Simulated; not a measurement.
# Bands by layer and vacuum level of monolayer T-CdBr2, strain -3 %

Wanted: the bands by layer, the work function or ionisation potential, and valence spectra of monolayer T-CdBr2, strain -3 %. Spin–orbit coupling is left out of the bands unless a step names it.

Calculated with an electronic-structure code; DFT, PBEsol, plane-wave PAW, scalar-relativistic; PAW set soft_1.

## (1) Set-up

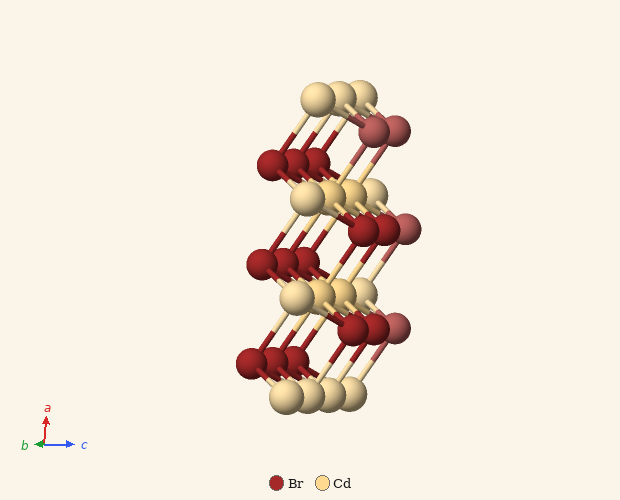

The starting structure, seen from the side, with the c axis across the page (bromine red, cadmium orange). 2×2×1 cells are drawn. Some periodic images of atoms are drawn too.

The cell holds 3 atoms: 2 Br and 1 Cd. Cell: a = 3.832 Å, b = 3.831 Å, c = 18.112 Å, α = 90.0°, β = 90.0°, γ = 120.0°. It derives from CdBr2. How the cell was made: sheets cut from a layered crystal; 1 sheet; biaxial strain (%): -3. Regions: L1, 1 atom (1 Br); L2, 1 atom (1 Cd); L3, 1 atom (1 Br). Vacuum lies along c.

## (2) Relaxing the atoms

The cut or typed positions aren't at rest, and spectra shift with geometry, so the relaxation comes first. A dispersion term is on.

input.yaml

```yaml
crystal:
  lattice:
    - [3.8315, 0.0, 0.0]
    - [-1.91575, 3.3181763346, 0.0]
    - [0.0, 0.0, 18.1116666666]
  atoms:
    - { symbol: Br, position: [0.333333333, 0.666666667, 0.585902273] }
    - { symbol: Cd, position: [0.666666667, 0.333333333, 0.5] }
    - { symbol: Br, position: [0.0, 0.0, 0.414097727] }
kpoints:
  mp_grid: { grid: [6, 6, 1] }
scf:
  occupations: { method: fermi_dirac, width: 0.02 }
  n_extra_bands: 8
hamiltonian:
  xc: pbesol
  pseudopotentials: { kind: paw, paw: { folder: soft_1 }, xc_functional: pbe }
  dispersion: d3bj
output:
  forces: true
  write_potential: true
  volumetric_format: []
relax:
  f_tol: 0.03
  max_steps: 45
```

On the command line:

```bash
dft run input.yaml --threads 4 --pin off --max-ram 11264MiB --backend cpu --events-out ev --progress --plain --runs-dir out
```

Numbers of over 12 decimals in the logs are rounded to 6 here.

The program printed:

```text
scf.n_extra_bands = 8 over 17 filled bands (N_el = 34.0): the run solves 25 bands
Engine: dft, aarch64-unknown-linux-gnu
Pseudopotentials: kind: paw
Pseudopotential: Br, paw, valence charge 7, recommended cutoff 420 eV (normal), soft_1/Br.paw
Pseudopotential: Cd, paw, valence charge 20, recommended cutoff 420 eV (normal), soft_1/Cd.paw
Functional definition: PBEsol
  exchange = pbesol_x
  correlation = pbesol_c
Crystal: 3 atoms, lattice volume = 230.264 Å³
Basis set: ecut = 420 eV, 4489 PW (Γ), exchange–correlation on 54×54×250 points (8 copies of the dense FFT grid, shifted against one another)
Bands: 25, of which v1, the nominal top of the filled ones, is band 17 counted from 1 (16 counted from 0)
Symmetry: 12 space group operations
Space group: P-3m1 (ITA 164), of the structure as read, at distance tolerance 6.1e-5 Å
k-points: 7 of 36
Non-local potential: Br, projectors of the file, l = 0: 2, l = 1: 2, l = 2: 2
Non-local potential: Cd, projectors of the file, l = 0: 3, l = 1: 2, l = 2: 2, l = 3: 1
PAW form: soft (Blöchl's): semilocal exchange-correlation on the pseudo side does not see the compensation charge
PAW frozen core: Br, regenerated for the run's functional, and the local potential with it (the file was generated under x = pbe(κ = 0.804, μ = 0.219515), c = pbe(β = 0.066725))
PAW frozen core: Cd, regenerated for the run's functional, and the local potential with it (the file was generated under x = pbe(κ = 0.804, μ = 0.219515), c = pbe(β = 0.066725))
PAW one-centre angular grid: Br, 110 points (default); XC on 64 Gauss nodes
PAW one-centre angular grid: Cd, 590 points (default); XC on 64 Gauss nodes
Initial density: superposition of atomic densities (neutral atoms: chi_scale 0, normalization atom)
Initial wavefunctions: pseudopotential atomic-orbital guess
Functional: x = pbesol(κ = 0.804, μ = 0.123457), c = pbesol(β = 0.046)
SCF iter   1: F=—  HF=-13660.524613 eV  |F-HF|=—  |Δ(HF+E_count)|=         —  Δρ=1.55e-2  dr2=1.28e0  ethr=3.10e-3  ⟨swp⟩=8.6  Hψ=980  notcnv=0
preconditioner: auto → Resta (q_TF=auto, 1.984 Å⁻¹)  ε∞=1.9  [insulator: Δε(μ)=3.792 eV  Ē_g=12.967 eV  σ=0.020 eV  W_gap=1.00  n_scr=28 (ndim 8)  ℏωp=12.5 eV  f_vac=0.640  D(μ)=0.00/eV (n_scr^D=0)  ε∞_Penn≈1.9  vacuum switching on, ρ_ref=1.2e-2 e/Å³]
SCF iter   2: F=—  HF=-13660.133414 eV  |F-HF|=—  |Δ(HF+E_count)|=   3.91e-1  Δρ=7.20e-3  dr2=8.67e-2  ethr=3.10e-3  ⟨swp⟩=3.1  Hψ=354  notcnv=0  defer=21
SCF iter   3: F=—  HF=-13660.111110 eV  |F-HF|=—  |Δ(HF+E_count)|=   2.23e-2  Δρ=3.04e-3  dr2=1.57e-2  ethr=2.55e-4  ⟨swp⟩=2.9  Hψ=370  notcnv=0  defer=24
SCF iter   4: F=—  HF=-13660.108621 eV  |F-HF|=—  |Δ(HF+E_count)|=   2.49e-3  Δρ=5.74e-4  dr2=4.29e-4  ethr=4.62e-5  ⟨swp⟩=3.9  Hψ=273  notcnv=0  defer=24
SCF iter   5: F=-13660.108701 eV  HF=-13660.108698 eV  |F-HF|=3.96e-6  |Δ(HF+E_count)|=   7.70e-5  Δρ=5.91e-5  dr2=4.59e-6  ethr=6.62e-8  ⟨swp⟩=10.7  Hψ=1437  notcnv=0
SCF 1 converged in 5 iterations: F = -13660.108701 eV  dr2 = 4.59e-6
  greatest PAW one-centre occupation: 1.000 electrons in one spin orbital (limit 2), on the Cd atom at site 1 (counted from 0), in its partial waves of l = 0
relax step   1: F+E_penalty+E_count = -13660.10870149 eV  Δ(F+E_penalty+E_count) = +0.000e0 eV  max|allowed force component| = 4.071e-1 eV/Å  Δτ_max = 0.0000 Å  (5 SCF iters, dr2 threshold 2.25e-5 eV, accepted)
Initial density: handed on by an earlier stage of this run
Initial wavefunctions: those handed on with the density
iter 1 solved again at ethr=9.15e-5 eV; its pass at ethr=3.10e-3 eV (dr2=3.11e-2 eV) is discarded
SCF iter   1: F=—  HF=-13660.107141 eV  |F-HF|=—  |Δ(HF+E_count)|=         —  Δρ=2.19e-3  dr2=2.58e-2  ethr=9.15e-5  ⟨swp⟩=2.0  Hψ=748  notcnv=0  defer=22
preconditioner: auto → Resta (q_TF=auto, 1.984 Å⁻¹)  ε∞=1.9  [insulator: Δε(μ)=3.166 eV  Ē_g=13.053 eV  σ=0.020 eV  W_gap=1.00  n_scr=28 (ndim 8)  ℏωp=12.5 eV  f_vac=0.629  D(μ)=0.00/eV (n_scr^D=0)  ε∞_Penn≈1.9  vacuum switching on, ρ_ref=1.2e-2 e/Å³]
SCF iter   2: F=—  HF=-13660.100594 eV  |F-HF|=—  |Δ(HF+E_count)|=   6.55e-3  Δρ=1.03e-3  dr2=2.59e-3  ethr=7.59e-5  ⟨swp⟩=2.7  Hψ=238  notcnv=0  defer=22
SCF iter   3: F=—  HF=-13660.099876 eV  |F-HF|=—  |Δ(HF+E_count)|=   7.18e-4  Δρ=4.32e-4  dr2=5.20e-4  ethr=7.61e-6  ⟨swp⟩=2.3  Hψ=222  notcnv=0  defer=22
SCF iter   4: F=—  HF=-13660.099783 eV  |F-HF|=—  |Δ(HF+E_count)|=   9.27e-5  Δρ=8.60e-5  dr2=1.70e-5  ethr=1.53e-6  ⟨swp⟩=2.3  Hψ=246  notcnv=0  defer=22
SCF iter   5: F=-13660.099785 eV  HF=-13660.099785 eV  |F-HF|=1.78e-7  |Δ(HF+E_count)|=   1.68e-6  Δρ=3.02e-5  dr2=1.76e-6  ethr=3.05e-8  ⟨swp⟩=11.9  Hψ=1428  notcnv=0
SCF 2 converged in 5 iterations: F = -13660.099785 eV  dr2 = 1.76e-6
relax step   2: F+E_penalty+E_count = -13660.09978488 eV  Δ(F+E_penalty+E_count) = +8.917e-3 eV  max|allowed force component| = 4.390e-1 eV/Å  Δτ_max = 0.1366 Å  (5 SCF iters, dr2 threshold 1.04e-5 eV, rejected (line search))
SCF iter   1: F=—  HF=-13660.135505 eV  |F-HF|=—  |Δ(HF+E_count)|=         —  Δρ=1.15e-3  dr2=7.50e-3  ethr=1.99e-4  ⟨swp⟩=4.9  Hψ=491  notcnv=0  defer=23
preconditioner: auto → Resta (q_TF=auto, 1.984 Å⁻¹)  ε∞=1.9  [insulator: Δε(μ)=3.305 eV  Ē_g=13.230 eV  σ=0.020 eV  W_gap=1.00  n_scr=28 (ndim 8)  ℏωp=12.5 eV  f_vac=0.638  D(μ)=0.00/eV (n_scr^D=0)  ε∞_Penn≈1.9  vacuum switching on, ρ_ref=1.3e-2 e/Å³]
SCF iter   2: F=—  HF=-13660.133488 eV  |F-HF|=—  |Δ(HF+E_count)|=   2.02e-3  Δρ=5.31e-4  dr2=6.51e-4  ethr=2.20e-5  ⟨swp⟩=2.3  Hψ=292  notcnv=0  defer=23
SCF iter   3: F=—  HF=-13660.133304 eV  |F-HF|=—  |Δ(HF+E_count)|=   1.84e-4  Δρ=2.19e-4  dr2=1.31e-4  ethr=1.92e-6  ⟨swp⟩=2.6  Hψ=251  notcnv=0  defer=23
SCF iter   4: F=—  HF=-13660.133284 eV  |F-HF|=—  |Δ(HF+E_count)|=   1.99e-5  Δρ=4.88e-5  dr2=5.28e-6  ethr=3.85e-7  ⟨swp⟩=2.0  Hψ=243  notcnv=0  defer=23
SCF iter   5: F=—  HF=-13660.133245 eV  |F-HF|=—  |Δ(HF+E_count)|=   3.89e-5  Δρ=1.59e-5  dr2=4.78e-7  ethr=1.55e-8  ⟨swp⟩=2.0  Hψ=275  notcnv=0  defer=23
SCF iter   6: F=-13660.133245 eV  HF=-13660.133245 eV  |F-HF|=1.08e-8  |Δ(HF+E_count)|=   1.82e-7  Δρ=2.44e-6  dr2=1.36e-8  ethr=2.94e-10  ⟨swp⟩=10.0  Hψ=1102  notcnv=0
SCF 3 converged in 6 iterations: F = -13660.133245 eV  dr2 = 1.36e-8
relax step   3: F+E_penalty+E_count = -13660.13324544 eV  Δ(F+E_penalty+E_count) = -2.454e-2 eV  max|allowed force component| = 3.043e-2 eV/Å  Δτ_max = 0.0666 Å  (6 SCF iters, accepted)
SCF iter   1: F=—  HF=-13660.133436 eV  |F-HF|=—  |Δ(HF+E_count)|=         —  Δρ=7.92e-5  dr2=3.23e-5  ethr=1.05e-6  ⟨swp⟩=3.1  Hψ=418  notcnv=0  defer=23
preconditioner: auto → Resta (q_TF=auto, 1.984 Å⁻¹)  ε∞=1.9  [insulator: Δε(μ)=3.341 eV  Ē_g=13.219 eV  σ=0.020 eV  W_gap=1.00  n_scr=28 (ndim 8)  ℏωp=12.5 eV  f_vac=0.638  D(μ)=0.00/eV (n_scr^D=0)  ε∞_Penn≈1.9  vacuum switching on, ρ_ref=1.3e-2 e/Å³]
SCF iter   2: F=—  HF=-13660.133395 eV  |F-HF|=—  |Δ(HF+E_count)|=   4.06e-5  Δρ=3.58e-5  dr2=3.03e-6  ethr=9.49e-8  ⟨swp⟩=2.0  Hψ=256  notcnv=0  defer=23
SCF iter   3: F=—  HF=-13660.133394 eV  |F-HF|=—  |Δ(HF+E_count)|=   7.75e-7  Δρ=1.36e-5  dr2=5.43e-7  ethr=8.90e-9  ⟨swp⟩=2.6  Hψ=241  notcnv=0  defer=23
SCF iter   4: F=-13660.133394 eV  HF=-13660.133394 eV  |F-HF|=3.77e-9  |Δ(HF+E_count)|=   6.29e-8  Δρ=3.41e-6  dr2=2.73e-8  ethr=2.94e-10  ⟨swp⟩=10.0  Hψ=1123  notcnv=0
SCF 4 converged in 4 iterations: F = -13660.133394 eV  dr2 = 2.73e-8
relax step   4: F+E_penalty+E_count = -13660.13339421 eV  Δ(F+E_penalty+E_count) = -1.488e-4 eV  max|allowed force component| = 2.434e-4 eV/Å  Δτ_max = 0.0048 Å  (4 SCF iters, accepted)
NSCF: frozen V_eff on 7 k-points
the band table was solved once a step of the walk had ended and its energy, with any forces and stress, was formed, with the checks that follow a solve (1347 applications of the Hamiltonian). They found nothing against the state; the energy, forces and stress were not computed again (output.eigenvalues in the input reference)
SCF converged after 4 iterations
Free energy (F): -13660.133394 eV
Harris-Foulkes:  -13660.133394 eV  (|F-HF|=3.77e-9)
Internal energy: -13660.133394 eV  (E = F + TS)
E sigma→0 (E₀):  -13660.133394 eV
Fermi energy:    -1.046646 eV
--- Per-component energies (eV) ---
  E_band       = -808.682034
  E_kinetic    = 704.250693
  E_local      = -19153.587347  (includes V_loc(G=0)·N_el)
  E_nonlocal   = 228.897854
  E_hartree    = 9197.124451
  E_xc         = -544.803950
  E_vxc        = -413.109672  (∫ρ·V_xc dr)
  E_paw        = -8568.999104  (= ΣΔE_a)
  E_vpaw       = -569.401055  (= ΣTr[D̂ρ^β])
  E_aug_tail   = 0.000325  (compensation charges beyond the density's cutoff)
  E_ewald      = 4476.973183
  E_disp       = -0.516003  (pairwise vdW)
  E_core_change = 0.526503  (= ΣΔE_core)
  E_smearing   = -0.000000  (= −TS)
  E_closure    = -0.000000  (closes the sum)
  Σ components = -13660.133394   (vs F -13660.133394, Δ=0.00e0)
--- Forces (eV/Å), atoms counted from 1 ---
  atom   1  Br    -0.00000000     0.00000000    -0.00024341
  atom   2  Cd     0.00000000     0.00000000     0.00000000
  atom   3  Br    -0.00000000    -0.00000000     0.00024341
  max |Σ_I F_I| component: 3.70e-17 eV/Å
--- Band table (eV; the first three rows and the last of 7) ---
  k-point 0: bands = [... 13 lower, -3.2033, -3.2033, -2.7255, -2.7255, 0.6171, 2.5492, 3.9875, 4.0401, ... 4 higher]
  k-point 1: bands = [... 13 lower, -3.8191, -3.4906, -3.4622, -2.8033, 1.3487, 3.4562, 4.1319, 4.3387, ... 4 higher]
  k-point 2: bands = [... 13 lower, -4.4569, -3.9591, -3.4010, -2.9255, 1.3633, 3.1983, 4.8452, 5.1796, ... 4 higher]
  k-point 6: bands = [... 13 lower, -5.2466, -5.0419, -3.4478, -3.4478, 1.5910, 4.2932, 4.2932, 6.6312, ... 4 higher]
--- Relaxed structure (4 steps of the walk, 3 accepted, 0 SCFs on fresh bases) ---
  F+E_penalty+E_count = -13660.13339421 eV   max|allowed force component| = 2.434e-4 eV/Å
  atoms:
    - { symbol: Br, position: [0.333333, 0.666667, 0.589312] }
    - { symbol: Cd, position: [0.666667, 0.333333, 0.5] }
    - { symbol: Br, position: [-1.2146105490354442e-18, 0, 0.410688] }
```

The job ended after 3 s (4 threads of Arm Neoverse V1, shared host; peak memory 0.47 GiB; 9.2 s of CPU time).

Step by step:

```csv
step,energy less that of the first step (eV),largest force component (eV/Å)
1,0.0000,0.4071
2,0.0089,0.4390
3,-0.0245,0.0304
4,-0.0247,0.0002
```

Relaxation step 2 was tried and not accepted.

Forces are held to the 12 operations that the run works with; a distortion that breaks them can't arise in this run.

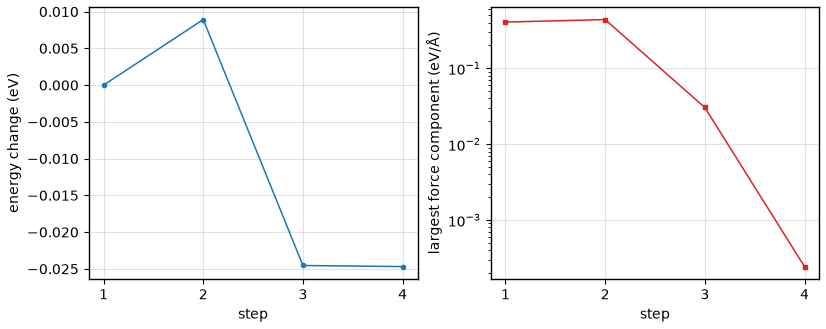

Energy and largest force along the relaxation.

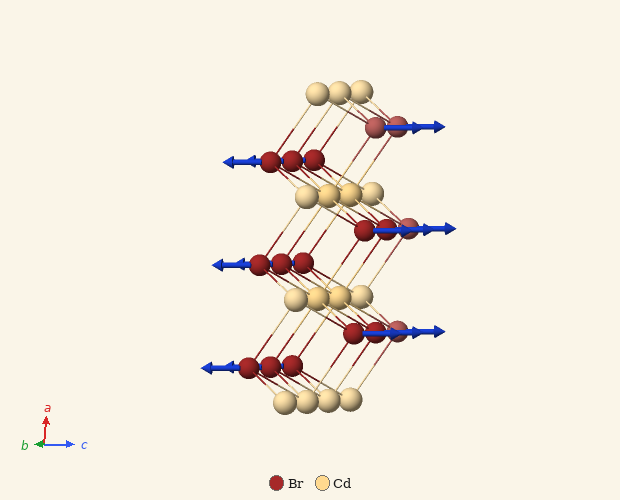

Displacements in the relaxation, exaggerated; the longest in the cell stands for 0.06 Å. 2×2×1 cells are drawn. Some periodic images of atoms are drawn too.

The atoms that moved most (Å):

```csv
atom,dx,dy,dz,length
Br1,0.000,0.000,0.062,0.062
Br3,0.000,0.000,-0.062,0.062
```

The relaxed structure:

```xyz
3
Lattice="3.8315 0.0000 0.0000 -1.9158 3.3182 0.0000 0.0000 0.0000 18.1117" Properties=species:S:1:pos:R:3
Br    0.0000    2.2121   10.6734
Cd    1.9157    1.1061    9.0558
Br    0.0000    0.0000    7.4382
```

This step gave:

```
free energy                                                         : -13660.1334 eV
Fermi energy                                                        : -1.047 eV
symmetry operations                                                 : 12
gap on the k-mesh                                                   : 3.343 eV
ionisation potential, upper face                                    : 6.942 eV
upper vacuum level less the lowest empty level (Kohn–Sham affinity) : 3.600 eV
ionisation potential, lower face                                    : 6.942 eV
```

The relaxation ends 8.2 meV an atom lower, with a largest force component of 2.4e-4 eV/Å.

[end of part 1 of 2]

[Logs are printed without paths, hosts, clocks, repeated set-up lines and the standing remarks that a program may print on its own settings, such as how far it seeks lower states.]

[Hosts, paths, dates, database ids (printed as entryN), source tags and the programs' standing remarks are cut or masked in the printed files.]

[Maps of the electrostatic potential energy from the program leave out the sawtooth potential of an applied field or a dipole correction, so their vacuum need not be flat; work functions include it.]
